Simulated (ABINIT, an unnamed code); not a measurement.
# MgH2O2 (C2): G0W0 on several meshes in ABINIT

Aim: the GW shift of MgH2O2 (C2) against the k mesh.

Calculated with ABINIT 10.8.3; LDA and many-body steps on it, plane waves.

### 1. The structure

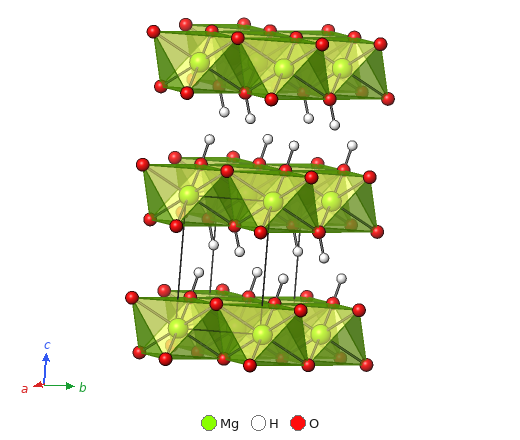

Start, viewed from a free direction; magnesium green, hydrogen white, oxygen red. 1×2×2 cells are drawn. This picture shows the conventional cell, with its axes. Some periodic images of atoms are drawn too.

The cell and positions are those that the Materials Project relaxed with its own functionals (PBE, PBE+U or r2SCAN), kept fixed.

### 2. Empty states on the mesh, 4×4×2 mesh, 147 bands

This step: ABINIT 10.8.3; DFT, LDA, plane waves, norm-conserving pseudopotentials.

The sums over transitions need many empty states on a uniform mesh; this step solves for them.

Contents of run.abi:

```
acell 3*1.0 Angstrom
rprim 
  2.757685000000 -1.585117000000 0.000000000000
  2.757685000000 1.585117000000 0.000000000000
  -0.421957000000 0.000000000000 4.872083000000
ntypat 3
znucl 12 1 8
natom 5
typat 1 2 2 3 3
xred 
  0.969525000000 0.030475000000 -0.000000000000
  0.192992000000 0.412424000000 0.592471000000
  0.587576000000 0.807008000000 0.407529000000
  0.283862000000 0.341340000000 0.784642000000
  0.658660000000 0.716138000000 0.215358000000
pp_dirpath "pseudos"
pseudos "Mg.upf, H.upf, O.upf"
ecut 38
ngkpt 4 4 2
nshiftk 1
shiftk 0 0 0
kptopt 1
chksymbreak 0
irdden 1
istwfk *1
nband 147
prtvol 0
optdriver 6
gwr_task "HDIAGO"
paral_kgb 0
occopt 1
indata_prefix "in"
outdata_prefix "out"
tmpdata_prefix "tmp"
```

Run with:

```
OMP_NUM_THREADS=1 mpirun -n 4 abinit run.abi > log
```

Numbers of over 12 decimals in the logs are rounded to 6 here.

What it wrote:

```text
.Version 10.8.3 of ABINIT. v10.8.2 released Aug 2026.

 Symmetries : space group C2 (#  5); Bravais mC (1-face-center monocl.)
[... echo of the input left out ...]
== DATASET  1 ==================================================================
-   mpi_nproc: 4, omp_nthreads: 1 (-1 if OMP is not activated)

--- !DatasetInfo
iteration_state: {dtset: 1, }
dimensions: {natom: 5, nkpt: 14, mband: 147, nsppol: 1, nspinor: 1, nspden: 1, mpw: 3246, }
cutoff_energies: {ecut:  38.0, pawecutdg:  -1.0, }
[...]
Direct band gap semiconductor
 Fundamental gap:     3.968 (eV)
   VBM:     0.279 (eV) at k: [ 0.0000E+00,  0.0000E+00,  0.0000E+00]
   CBM:     4.247 (eV) at k: [ 0.0000E+00,  0.0000E+00,  0.0000E+00]
 Direct gap:         3.968 (eV) at k: [ 0.0000E+00,  0.0000E+00,  0.0000E+00]

== END DATASET(S) ==============================================================
================================================================================

 -outvars: echo values of variables after computation  --------
           etotal      0.0000000000E+00
            nband         147
             nkpt          14
          spgroup           5
 [... the other variables as echoed above ...]

 Calculation completed.
```

It took 82 s on 4 MPI ranks of Arm Neoverse V2, shared host; peak memory 2.5 GiB.

Numbers from this step:

* gap: 3.968 eV
* k of the valence top: 0, 0, 0
* k of the conduction bottom: 0, 0, 0
* least direct gap: 3.968 eV
* k points computed: 14
* lowest point of the top converged band, above the valence top: 112.6773 eV

On this mesh the gap is 3.968 eV.

The density comes from a self-consistent run that is not shown.

### 3. Screening, 4×4×2 mesh, 63 bands, screening to 141.5 eV

The RPA dielectric matrix is built and inverted for each q.

This step: RPA screening on LDA, plane waves, norm-conserving pseudopotentials.

Changes to run.abi since step 2:

```diff
@@ -23,10 +23,11 @@
 chksymbreak 0
-irdden 1
 istwfk *1
-nband 147
-prtvol 0
-optdriver 6
-gwr_task "HDIAGO"
-paral_kgb 0
 occopt 1
+irdwfk 1
+optdriver 3
+nband 63
+ecuteps 5.2
+inclvkb 2
+awtr 1
+symchi 1
 indata_prefix "in"
```

What it wrote:

```text
.Version 10.8.3 of ABINIT. v10.8.2 released Aug 2026.

 Symmetries : space group C2 (#  5); Bravais mC (1-face-center monocl.)
[... echo of the input left out ...]
== DATASET  1 ==================================================================
-   mpi_nproc: 4, omp_nthreads: 1 (-1 if OMP is not activated)

--- !DatasetInfo
iteration_state: {dtset: 1, }
dimensions: {natom: 5, nkpt: 14, mband: 63, nsppol: 1, nspinor: 1, nspden: 1, mpw: 3246, }
cutoff_energies: {ecut:  38.0, pawecutdg:  -1.0, }
electrons: {nelect:   2.40000000E+01, charge:   0.00000000E+00, occopt:   1.00000000E+00, tsmear:   1.00000000E-02, }

 SCREENING: Calculation of the susceptibility and dielectric matrices

 Based on a program developped by R.W. Godby, V. Olevano, G. Onida, and L. Reining.
 Incorporated in ABINIT by V. Olevano, G.-M. Rignanese, and M. Torrent.
.Using double precision arithmetic ; gwpc =  8

[... cell and pseudopotentials left out ...]
--------------------------------------------------------------------------------

 ==== K-mesh for the wavefunctions ====
 Number of points in the irreducible wedge :    14
[... list of points left out ...]
 Together with  2 symmetry operations and time-reversal symmetry
 yields    32 points in the full Brillouin Zone.

 ==== Q-mesh for the screening function ====
 Number of points in the irreducible wedge :    14
[... list of points left out ...]
 Together with  2 symmetry operations and time-reversal symmetry
 yields    32 points in the full Brillouin Zone.

 setmesh: FFT mesh size selected  =    24x   24x   36
          total number of points  =        20736

 vcoul_init : cutoff-mode = AUXILIARY_FUNCTION
 q-points for optical limit:   1
     1)      0.000010    0.000020    0.000030

- screening: taking advantage of time-reversal symmetry
- Maximum band index for partially occupied states nbvw = 12
- Remaining bands to be divided among processors   nbcw = 51
- Number of bands treated by each node ~12

 Number of electrons calculated from density =   24.0000; Expected =   24.0000
 average of density, n =  0.083496
 r_s =    1.4193
 omega_plasma =   27.8732 [eV]

 calculating chi0 at frequencies [eV] :
  1    0.000000E+00    0.000000E+00
  2    0.000000E+00    2.787325E+01

--------------------------------------------------------------------------------
  q-point number  1        q = ( 0.000000, 0.000000, 0.000000) [r.l.u.]
--------------------------------------------------------------------------------
[... chi0 elements left out ...]
 For q-point:  0.000010 0.000020 0.000030
  dielectric constant =   2.5999
  dielectric constant without local fields =   2.8189

  Average fulfillment of the sum rule on Im[epsilon] for q-point    1 :     48.24  [%]
[... wings left out ...]
  q-point number  2        q = ( 0.250000, 0.000000, 0.000000) [r.l.u.]
--------------------------------------------------------------------------------
[... chi0 elements left out ...]
  Average fulfillment of the sum rule on Im[epsilon] for q-point    2 :     57.49  [%]

 [... 12 further q-points ...]
```

The job ended after 19 s (4 MPI ranks; peak memory 0.85 GiB).

Numbers from this step:

```
ε∞ with local fields, on this mesh, along the program's q direction : 2.600
the same without local fields                                       : 2.819
plasma frequency                                                    : 27.87 eV
plane waves in the screening matrix                                 : 157
```

Local fields lower ε∞ by 8 %. On a Γ-centred mesh this coarse the value itself is usually too large, while a short band sum pulls it down.

### 4. 4×4×2

The self-energy is evaluated for the states that the input lists, and the levels follow from it, in one-shot runs by the linearised quasiparticle equation.

This step: G0W0 on LDA, plane waves, norm-conserving pseudopotentials.

Changes to run.abi since step 3:

```diff
@@ -26,8 +26,15 @@
 irdwfk 1
-optdriver 3
+optdriver 4
 nband 63
+gwcalctyp 0
+ecutsigx 38
+symsigma 1
+nkptgw 1
+kptgw 
+  0.0000000000 0.0000000000 0.0000000000
+bdgw 
+  11 14
 ecuteps 5.2
-inclvkb 2
-awtr 1
-symchi 1
+irdscr 1
+ppmodel 1
 indata_prefix "in"
```

What it wrote:

```text
.Version 10.8.3 of ABINIT. v10.8.2 released Aug 2026.

 Symmetries : space group C2 (#  5); Bravais mC (1-face-center monocl.)
[... echo of the input left out ...]
== DATASET  1 ==================================================================
-   mpi_nproc: 4, omp_nthreads: 1 (-1 if OMP is not activated)

--- !DatasetInfo
iteration_state: {dtset: 1, }
dimensions: {natom: 5, nkpt: 14, mband: 63, nsppol: 1, nspinor: 1, nspden: 1, mpw: 3246, }
cutoff_energies: {ecut:  38.0, pawecutdg:  -1.0, }
electrons: {nelect:   2.40000000E+01, charge:   0.00000000E+00, occopt:   1.00000000E+00, tsmear:   1.00000000E-02, }

 SIGMA: Calculation of the GW corrections

 Based on a program developped by R.W. Godby, V. Olevano, G. Onida, and L. Reining.
 Incorporated in ABINIT by V. Olevano, G.-M. Rignanese, and M. Torrent.
.Using double precision arithmetic ; gwpc =  8

[... cell and pseudopotentials left out ...]
--------------------------------------------------------------------------------

 ==== K-mesh for the wavefunctions ====
 Number of points in the irreducible wedge :    14
[... list of points left out ...]
 Together with  2 symmetry operations and time-reversal symmetry
 yields    32 points in the full Brillouin Zone.

 ==== Q-mesh for screening function ====
 Number of points in the irreducible wedge :    14
[... list of points left out ...]
 Together with  2 symmetry operations and time-reversal symmetry
 yields    32 points in the full Brillouin Zone.

 vcoul_init : cutoff-mode = AUXILIARY_FUNCTION
 q-points for optical limit:   1
     1)      0.000010    0.000020    0.000030
 setmesh: FFT mesh size selected  =    36x   36x   54
          total number of points  =        69984

 Number of electrons calculated from density =   24.0000; Expected =   24.0000
 average of density, n =  0.083496
 r_s =    1.4193
 omega_plasma =   27.8732 [eV]

 === KS Band Gaps ===
  >>>> For spin  1
   Minimum direct gap =   3.9678 [eV], located at k-point      :   0.0000  0.0000  0.0000
   Fundamental gap    =   3.9678 [eV], Top of valence bands at :   0.0000  0.0000  0.0000
                                       Bottom of conduction at :   0.0000  0.0000  0.0000
 SIGMA fundamental parameters:
 PLASMON POLE MODEL  1
 number of plane-waves for SigmaX                 3215
 number of plane-waves for SigmaC and W            157
 number of plane-waves for wavefunctions          3215
 number of bands                                    63
 number of independent spin polarizations            1
 number of spinorial components                      1
 number of k-points in IBZ                          14
 number of q-points in IBZ                          14
 number of symmetry operations                       2
 number of k-points in BZ                           32
 number of q-points in BZ                           32
 number of frequencies for dSigma/dE                 9
 frequency step for dSigma/dE [eV]                0.25
 number of omega for Sigma on real axis              0
 max omega for Sigma on real axis  [eV]           0.00
 zcut for avoiding poles [eV]                     0.10

 EPSILON^-1 parameters (SCR file):
 dimension of the eps^-1 matrix on file            157
 dimension of the eps^-1 matrix used               157
 number of plane-waves for wavefunctions          3215
 number of bands                                    63
 number of q-points in IBZ                          14
 number of frequencies                               2
 number of real frequencies                          1
 number of imag frequencies                          1

 matrix elements of self-energy operator (all in [eV])

 Perturbative Calculation

--- !SelfEnergy_ee
iteration_state: {dtset: 1, }
kpoint     : [   0.000,    0.000,    0.000, ]
spin       : 1
KS_gap     :    3.968
QP_gap     :    6.881
Delta_QP_KS:    2.913
data: !SigmaeeData |
     Band     E0 <VxcDFT>   SigX SigC(E0)      Z dSigC/dE  Sig(E)    E-E0       E
       11   0.244 -19.618 -25.623   4.344   0.805  -0.242 -20.955  -1.337  -1.092
       12   0.279 -19.664 -25.588   4.301   0.805  -0.243 -20.970  -1.306  -1.027
       13   4.247 -11.595  -6.750  -2.981   0.862  -0.160  -9.988   1.607   5.854
       14   8.714  -9.711  -4.378  -3.333   0.871  -0.148  -7.969   1.742  10.456

== END DATASET(S) ==============================================================
================================================================================

 -outvars: echo values of variables after computation  --------
           etotal      0.0000000000E+00
            nband          63
             nkpt          14
          spgroup           5
 [... the other variables as echoed above ...]

 Calculation completed.
```

Elapsed: 3.1 s, on 4 MPI ranks; peak memory 0.58 GiB.

This step gave:

| Property | Result |
| --- | --- |
| G0W0 gap on the points computed | 6.881 eV |
| starting gap on the mesh | 3.968 eV |
| k of the valence top | 0, 0, 0 |
| k of the conduction bottom | 0, 0, 0 |
| Z at the valence top | 0.805 |
| Z at the conduction bottom | 0.862 |
| least direct G0W0 gap on the computed points | 6.881 eV |

The gap on the mesh goes from 3.97 eV to 6.88 eV, a correction of +2.91 eV.

### 5. Empty states on the mesh, 6×6×4 mesh, 69 bands

This step: DFT, LDA, plane waves, norm-conserving pseudopotentials.

Changes to run.abi since step 4:

```diff
@@ -18,3 +18,3 @@
 ecut 38
-ngkpt 4 4 2
+ngkpt 6 6 4
 nshiftk 1
@@ -23,18 +23,10 @@
 chksymbreak 0
+iscf -2
+irdden 1
 istwfk *1
-occopt 1
-irdwfk 1
-optdriver 4
-nband 63
-gwcalctyp 0
-ecutsigx 38
-symsigma 1
-nkptgw 1
-kptgw 
-  0.0000000000 0.0000000000 0.0000000000
-bdgw 
-  11 14
-ecuteps 5.2
-irdscr 1
-ppmodel 1
+nband 69
+nbdbuf 6
+tolwfr 1e-09
+nstep 60
+prtvol 0
 indata_prefix "in"
```

What it wrote:

```text
.Version 10.8.3 of ABINIT. v10.8.2 released Aug 2026.

 Symmetries : space group C2 (#  5); Bravais mC (1-face-center monocl.)
[... echo of the input left out ...]
== DATASET  1 ==================================================================
-   mpi_nproc: 4, omp_nthreads: 1 (-1 if OMP is not activated)

--- !DatasetInfo
iteration_state: {dtset: 1, }
dimensions: {natom: 5, nkpt: 47, mband: 69, nsppol: 1, nspinor: 1, nspden: 1, mpw: 3246, }
cutoff_energies: {ecut:  38.0, pawecutdg:  -1.0, }
[...]
1.91012    1.92670    1.93390    1.96159    2.02435    2.06443    2.10707    2.15001
   2.17217    2.19878    2.21235    2.25324    2.26527    2.29089    2.29773    2.32822
   2.33040    2.34459    2.36785    2.42488    2.49433
 prteigrs : prtvol=0 or 1, do not print more k-points.

== END DATASET(S) ==============================================================
================================================================================

 -outvars: echo values of variables after computation  --------
            nband          69
             nkpt          47
          spgroup           5
 [... the other variables as echoed above ...]

 Calculation completed.
```

The job ended after 44 s (4 MPI ranks; peak memory 0.42 GiB; 2.9 min of CPU time).

This step gave:

- gap: 3.968 eV
- k of the valence top: 0, 0, 0
- k of the conduction bottom: 0, 0, 0
- least direct gap: 3.968 eV
- k points computed: 47
- lowest point of the top converged band, above the valence top: 58.7565 eV

On this mesh the gap is 3.968 eV.

(Part 1 of 2 ends here.)

[Paths, hosts, dates, memory and timing lines, banners, echoed tables and standing remarks are left out of the program output.]

[Logs are printed without paths, hosts, clocks, repeated set-up lines and the standing remarks that a program may print on its own settings, such as how far it seeks lower states.]

[Runs of the session that timed out or met a known fault of the program may be left out.]

[Hosts, paths, dates, database ids (printed as entryN), source tags and the programs' standing remarks are cut or masked in the printed files.]

[G0W0 gaps are taken among the corrected bands and points alone; a level outside them can change the order at an edge.]

[Where the unnamed code stands beside ABINIT at settings called matched, ABINIT's density can come from a denser mesh and the files from another edition; pairs whose starting gaps differed by over 0.03 eV were left out, so agreement reads better than it is.]
